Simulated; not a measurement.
# Phonons of BP with LDA, PBE+D3(BJ) and PBE

BP, cubic, space group F4̄3m (No. 216). Each set was computed in Quantum ESPRESSO at the lattice constants that its functional gives at zero pressure. All runs share their settings: phonons from the forces in 3 × 3 × 3 supercells with displaced atoms (a plane-wave cutoff of 544 eV and 9 × 9 × 9 k-points for the unit cell).

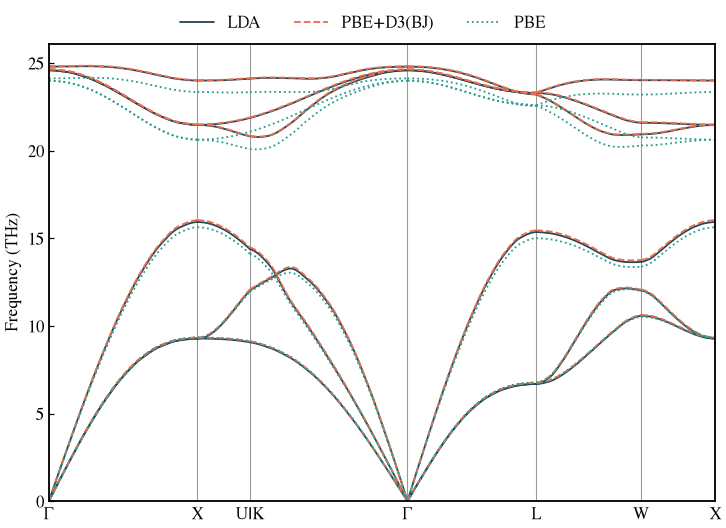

| functional | lattice constants | highest frequency on the path |
| --- | --- | --- |
| LDA | a = 4.494 Å | 24.82 THz |
| PBE+D3(BJ) | a = 4.505 Å | 24.85 THz |
| PBE | a = 4.546 Å | 24.16 THz |

The highest frequency is 24.85 THz with PBE+D3(BJ) and 24.16 THz with PBE, 2.8 % apart.

Wall times in the study that this comes from, which may hold more runs than are used here (BP, cutoff 40 Ry), on shared hosts:

| program | run | level | atoms | k-mesh | supercell | hardware | runs | wall time |
| --- | --- | --- | --- | --- | --- | --- | --- | --- |
| Quantum ESPRESSO's pw.x | SCF | LDA | 2 | 6×6×6 to 12×12×12 | – | 8 MPI ranks of Arm Neoverse V2 | 2 | 1.1 to 1.8 s each |
| Quantum ESPRESSO's pw.x | cell relaxation | LDA | 2 | 10×10×10 | – | 8 MPI ranks of Arm Neoverse V2 | 1 | 3.5 s |
| Quantum ESPRESSO's ph.x | phonons by linear response | LDA | 2 | 12×12×12 | – | 8 MPI ranks of Arm Neoverse V2 | 1 | 12 s |
| Quantum ESPRESSO's pw.x | SCF | LDA | 54 in the unit cell | 3×3×3 | 3×3×3 | 4 MPI ranks of Arm Neoverse V2 | 1 | 9.6 min |
| Quantum ESPRESSO's pw.x | SCF | PBE+D3(BJ) | 2 | 6×6×6 to 12×12×12 | – | 8 MPI ranks of Arm Neoverse V2 | 2 | 1.2 to 1.7 s each |
| Quantum ESPRESSO's pw.x | cell relaxation | PBE+D3(BJ) | 2 | 10×10×10 | – | 8 MPI ranks of Arm Neoverse V2 | 1 | 3.8 s |
| Quantum ESPRESSO's d3hess.x | Hessian of the dispersion term | PBE+D3(BJ) | 2 | 12×12×12 | – | 1 thread of Arm Neoverse V2 | 1 | 2.1 s |
| Quantum ESPRESSO's ph.x | phonons by linear response | PBE+D3(BJ) | 2 | 12×12×12 | – | 8 MPI ranks of Arm Neoverse V2 | 1 | 15 s |
| Quantum ESPRESSO's pw.x | SCF | PBE+D3(BJ) | 54 in the unit cell | 3×3×3 | 3×3×3 | 4 MPI ranks of Arm Neoverse V2 | 2 | 10 to 12 min each |
| Quantum ESPRESSO's pw.x | SCF | PBE | 2 | 6×6×6 to 12×12×12 | – | 8 MPI ranks of Arm Neoverse V2 | 2 | 1.1 to 1.8 s each |
| Quantum ESPRESSO's pw.x | cell relaxation | PBE | 2 | 10×10×10 | – | 8 MPI ranks of Arm Neoverse V2 | 1 | 3.4 s |
| Quantum ESPRESSO's ph.x | phonons by linear response | PBE | 2 | 12×12×12 | – | 8 MPI ranks of Arm Neoverse V2 | 1 | 14 s |
| Quantum ESPRESSO's pw.x | SCF | PBE | 54 in the unit cell | 3×3×3 | 3×3×3 | 4 MPI ranks of Arm Neoverse V2 | 1 | 11 min |

Each time is that of one step. Some steps read the files of earlier runs, which need not all be listed here.

[This study's Quantum ESPRESSO runs used version 7.5.]
